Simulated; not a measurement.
**Single-point calculation of HBr**

HBr (4 atoms in the cell), computed with DFT, PBE, plane waves, PAW, no spin polarisation.

The structure derives from an entry of the Crystallography Open Database. Figures and captions count atoms from 1; the log counts them from 0 in places.

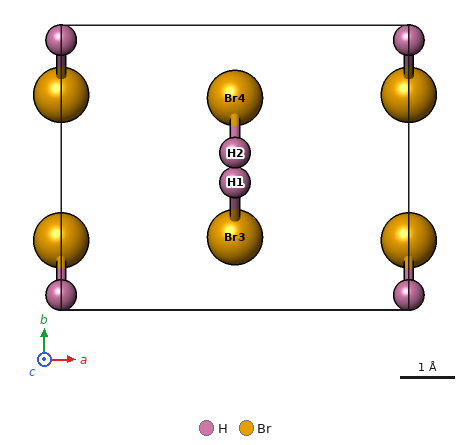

*The structure as given in the input (ball-and-stick view of the cell 2 times as large as that of the calculation, set on its symmetry axes, along the c axis; atoms are numbered from 1 in the order of the input).*

## Key numbers

| quantity | value |
| --- | --- |
| outcome | converged |
| space group (tolerance 0.01 Å) | Cmc2₁ (36) |
| electrons treated | 16 |
| free energy | −5599.0916 eV |
| Fermi energy | 1.694 eV |
| pressure | 0.70 GPa |
| largest force (length of the vector) | 0.019 eV/Å |
| hardware | 4 threads of AMD EPYC (Zen 5), 32 GiB of memory available, shared host |
| wall time | 1.1 s (CPU time 3.9 s) |
| peak memory | 0.57 GiB |

## Remarks

Settings chosen away from the usual ones: scf.initial_density.chi_scale = 0.0, magnetization = null, basis.ecutwfc = "700 eV".

## The input
```yaml
crystal:
  lattice:
    - [3.2688067262, -2.6777744917, 0.0]
    - [3.2688067262, 2.6777744917, 0.0]
    - [0.0, 0.0, 5.3382578089]
  atoms:
    - { symbol: H, position: [0.947596933, 0.052403067, 0.8117827038] }
    - { symbol: H, position: [0.052403067, 0.947596933, 0.3117827038] }
    - { symbol: Br, position: [0.755446754, 0.244553246, 0.0092172962] }
    - { symbol: Br, position: [0.244553246, 0.755446754, 0.5092172962] }
basis:
  ecutwfc: "700 eV"
  ecutrho_ratio: 4
kpoints:
  mp_grid: { grid: [8, 8, 6] }
hamiltonian:
  xc: pbe
scf:
  occupations: { method: gaussian, width: 0.05 }
  initial_density: { chi_scale: 0.0 }
output:
  forces: true
  stress: true
```

Launch command:
```bash
dft run input.yaml --threads 4 --pin off --max-ram 9216MiB --backend cpu --events-out ev --progress --plain --runs-dir out
```

## The program's output
```
Engine: dft, x86_64-unknown-linux-gnu
Pseudopotentials: kind: paw
Pseudopotential: H, paw, valence charge 1, recommended cutoff 420 eV (normal), H.paw
Pseudopotential: Br, paw, valence charge 7, recommended cutoff 420 eV (normal), Br.paw
Functional definition: PBE
  parameter kappa = 0.804
  parameter beta = 0.06672455060314922
  exchange = pbe_x(kappa = kappa, mu = beta*pi^2/3)
  correlation = pbe_c(beta = beta)
Crystal: 4 atoms, lattice volume = 93.453 Å³
Basis set: ecut = 700 eV, 3939 PW (Γ), exchange–correlation on 80×80×96 points (8 copies of the dense FFT grid, shifted against one another)
Bands: 12, of which v1, the nominal top of the filled ones, is band 8 counted from 1 (7 counted from 0)
Symmetry: 4 space group operations
Space group: Cmc21 (ITA 36), of the structure as read, at distance tolerance 4.5e-5 Å
k-points: 84 of 384 (time reversal used)
Non-local potential: H, projectors of the file, l = 0: 2, l = 1: 1
Non-local potential: Br, projectors of the file, l = 0: 2, l = 1: 2, l = 2: 2
PAW form: soft (Blöchl's): semilocal exchange-correlation on the pseudo side does not see the compensation charge
PAW one-centre angular grid: H, 110 points (default); XC on 64 Gauss nodes
PAW one-centre angular grid: Br, 110 points (default); XC on 64 Gauss nodes
Initial density: superposition of atomic densities (chi_scale 0, normalization cell)
Initial wavefunctions: pseudopotential atomic-orbital guess
Functional: x = pbe(κ = 0.804, μ = 0.2195149727645171), c = pbe(β = 0.06672455060314922)
SCF iter   1: F=—  HF=-5599.185401 eV  |F-HF|=—  |Δ(HF+E_count)|=         —  Δρ=2.98e-2  dr2=5.55e-1  ethr=3.10e-3  ⟨swp⟩=6.3  Hψ=7119  notcnv=0
preconditioner: auto → none  [insulator: Δε(μ)=4.935 eV  Ē_g=12.265 eV  σ=0.050 eV  W_gap=1.00  n_scr=16 (ndim 8)  ℏωp=15.4 eV  f_vac=0.004  D(μ)=0.00/eV (n_scr^D=0)  ε∞_Penn≈2.6]
SCF iter   2: F=—  HF=-5599.092876 eV  |F-HF|=—  |Δ(HF+E_count)|=   9.25e-2  Δρ=1.31e-2  dr2=8.17e-2  ethr=3.10e-3  ⟨swp⟩=2.4  Hψ=2012  notcnv=0
SCF iter   3: F=—  HF=-5599.091118 eV  |F-HF|=—  |Δ(HF+E_count)|=   1.76e-3  Δρ=2.05e-3  dr2=2.54e-3  ethr=5.11e-4  ⟨swp⟩=2.6  Hψ=1625  notcnv=0
SCF iter   4: F=—  HF=-5599.091518 eV  |F-HF|=—  |Δ(HF+E_count)|=   3.99e-4  Δρ=3.66e-4  dr2=1.04e-4  ethr=1.59e-5  ⟨swp⟩=2.4  Hψ=1733  notcnv=0
SCF iter   5: F=—  HF=-5599.091537 eV  |F-HF|=—  |Δ(HF+E_count)|=   1.94e-5  Δρ=1.33e-4  dr2=2.31e-5  ethr=6.53e-7  ⟨swp⟩=2.0  Hψ=1525  notcnv=0
SCF iter   6: F=—  HF=-5599.091565 eV  |F-HF|=—  |Δ(HF+E_count)|=   2.83e-5  Δρ=2.10e-5  dr2=2.02e-7  ethr=1.44e-7  ⟨swp⟩=2.1  Hψ=1449  notcnv=0
SCF iter   7: F=-5599.091565 eV  HF=-5599.091565 eV  |F-HF|=5.57e-9  |Δ(HF+E_count)|=   2.00e-7  Δρ=4.99e-6  dr2=1.06e-8  ethr=6.25e-10  ⟨swp⟩=5.7  Hψ=3978  notcnv=0
SCF 1 converged in 7 iterations: F = -5599.091565 eV  dr2 = 1.06e-8
  greatest PAW one-centre occupation: 0.917 electrons in one spin orbital (limit 2), on the Br atom at site 3 (counted from 0), in its partial waves of l = 0
SCF converged after 7 iterations
Free energy (F): -5599.091565 eV
Harris-Foulkes:  -5599.091565 eV  (|F-HF|=5.57e-9)
Internal energy: -5599.091565 eV  (E = F + TS)
E sigma→0 (E₀):  -5599.091565 eV
Fermi energy:    1.694325 eV
--- Per-component energies (eV) ---
  E_band       = -88.449649
  E_kinetic    = 289.869479
  E_local      = -565.177412  (includes V_loc(G=0)·N_el)
  E_nonlocal   = 143.992222
  E_hartree    = 147.344893
  E_xc         = -544.648965
  E_vxc        = -227.260888  (∫ρ·V_xc dr)
  E_paw        = -4494.468856  (= ΣΔE_a)
  E_vpaw       = -24.563699  (= ΣTr[D̂ρ^β])
  E_aug_tail   = 0.000012  (compensation charges beyond the density's cutoff)
  E_ewald      = -576.002938
  E_smearing   = -0.000000  (= −TS)
  E_closure    = -0.000000  (closes the sum)
  Σ components = -5599.091565   (vs F -5599.091565, Δ=0.00e0)
--- Forces (eV/Å), atoms counted from 1 ---
  atom   1  H      0.00000000     0.00638647     0.01465844
  atom   2  H      0.00000000    -0.00638647     0.01465844
  atom   3  Br     0.00000000    -0.01253449    -0.01467279
  atom   4  Br     0.00000000     0.01253449    -0.01467279
  max |Σ_I F_I| component: 2.87e-5 eV/Å
--- Stress (GPa, compression-positive) ---
        0.769889       0.000000       0.000000
        0.000000       0.638487       0.000000
        0.000000       0.000000       0.680379
  P = ⅓ Tr σ = 0.6963 GPa (6.963 kbar)
```
